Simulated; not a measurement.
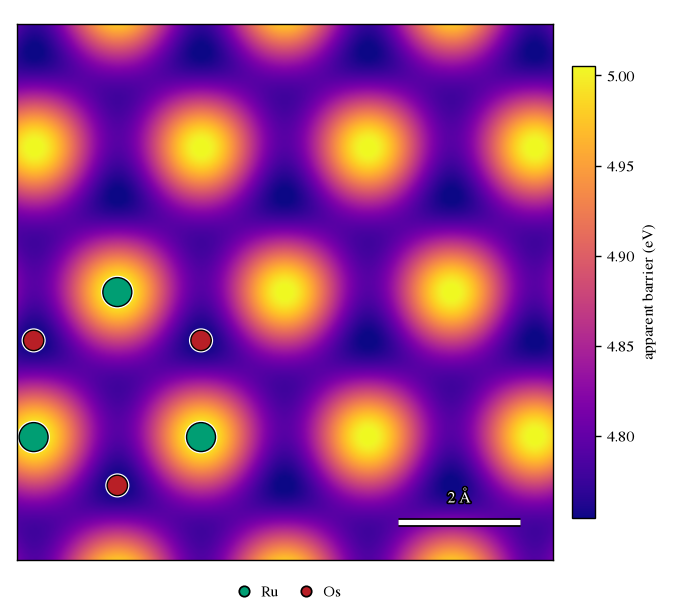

Map of the apparent barrier height, 0.952 eV Å² × (d ln I/dz)², 3.4 Å above OsRu(001) (P-6m2 bulk, the cell from a database of computed structures, not from a measurement, 6 atomic planes (those closer than 0.6 Å count as one), 11 Å, Ru-terminated) at −0.25 V; lighter colours are higher.

The STM signal is simulated in the Tersoff–Hamann approximation. Bias windows are sharp sums over the levels of the k mesh.

Theory: DFT PBEsol, scalar-relativistic, plane waves, PAW. Cutoff 420 eV, 21 × 21 k-points, Gaussian smearing 0.1 eV, dipole correction. The slab is a cut without reconstruction beyond its cell, at the source's lattice constants, with its lower half held fixed and the rest relaxed. No spin polarisation. Spin–orbit coupling is left out; with Os it can shift levels and gaps. The run couldn't confirm all of its levels under its output density. The run warns that the functional's potential is rough in the thin density of the vacuum, where the tip is; weak contrasts and barriers may feel it. On this mesh the free atoms still feel up to 0.11 eV/Å.

**Where is the apparent barrier highest and lowest, and over what range?**

It is highest, 5.0 eV, over the top Ru atoms, and lowest, 4.8 eV, over the sites above the Os atoms 2.0 Å below the top plane. The vacuum level lies 5.06 eV above zero bias.

Timing: of two timed runs behind this (inputs of 6 atoms), the shorter took 97 s of wall time and the longer 2.4 min, on one thread of Arm Neoverse V1. For example: PBEsol relaxation, 97 s. Launch command: `dft run input.yaml --threads 1 --pin off --max-ram 2211MiB --backend cpu --events-out ev --progress --plain --runs-dir out`. The hosts were shared, and the program was a development build.
